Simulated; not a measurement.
# Polymorphs of C told apart by optics

Method, alike for all: unnamed code, PBE, independent particles, without spin-orbit coupling, line width 0.1 eV (Gaussian).

Structure 1:

It takes space group P6_3/mmc (No. 194, hexagonal). The conventional cell has a = 2.522 Å, b = 2.522 Å, c = 12.356 Å, α = 90.00°, β = 90.00°, γ = 120.00°. Around C on site f lie 4 C at 1.54 Å. C on site f has 4 C at 1.54 Å as nearest neighbours. C on site e is surrounded by 4 C at 1.54 Å.

Structure 2:

It takes space group Fd-3m (No. 227, cubic). Conventional cell: a = 3.567 Å, b = 3.567 Å, c = 3.567 Å, α = 90.00°, β = 90.00°, γ = 90.00°. C on site a is surrounded by 4 C at 1.54 Å.

Spectrum A:

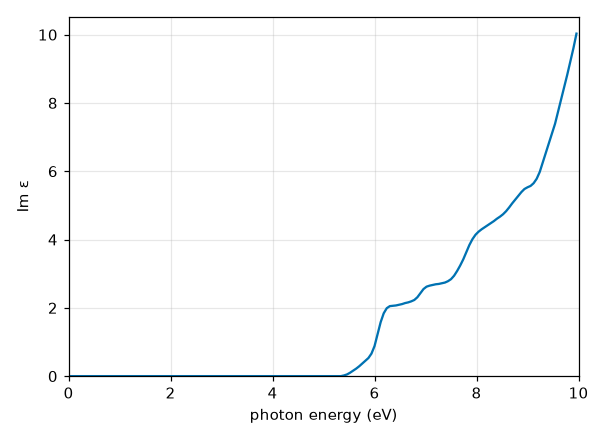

Spectrum B:

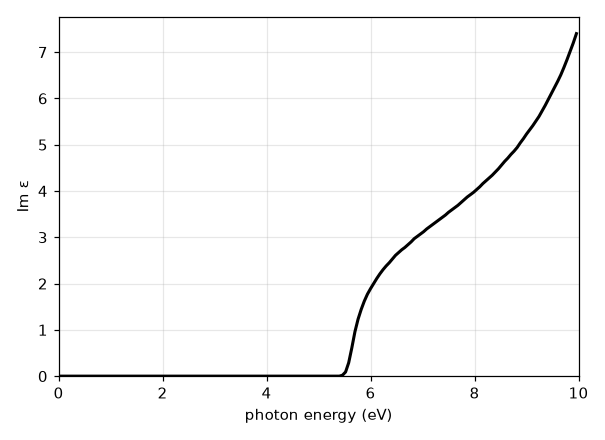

Question: Which spectrum belongs to which structure?

Answer: A is structure 1 (P6_3/mmc, 5.7 Å³ an atom): least direct gap 5.31 eV, ε∞ = 5.92 along the first axis, strongest peak along the first axis at 10.95 eV. B is structure 2 (Fd-3m, 5.7 Å³ an atom): least direct gap 5.59 eV, ε∞ = 5.96 along the first axis, strongest peak along the first axis at 11.11 eV.

Measured cost of this study's runs, whether or not they are used above (PBE, C, cutoff 420 eV), on shared hosts:

| run | atoms | k-mesh | dense mesh | hardware | wall time |
| --- | --- | --- | --- | --- | --- |
| SCF and bands | 12 | 10×10×2 | – | 4 threads of Intel Xeon Platinum 8375C at 2.90GHz (Ice Lake) | 3.5 s |
| SCF and optical response | 12 | 10×10×2 | 9×9×2 | 4 threads of Intel Xeon Platinum 8375C at 2.90GHz (Ice Lake) | 25 s |
| SCF and bands | 2 | 11×11×11 | – | 4 threads of Intel Xeon at 2.50GHz (Skylake/Cascade Lake) | 0.83 s |
| SCF and optical response | 2 | 11×11×11 | 12×12×12 | 4 threads of Intel Xeon at 2.50GHz (Skylake/Cascade Lake) | 3.7 s |
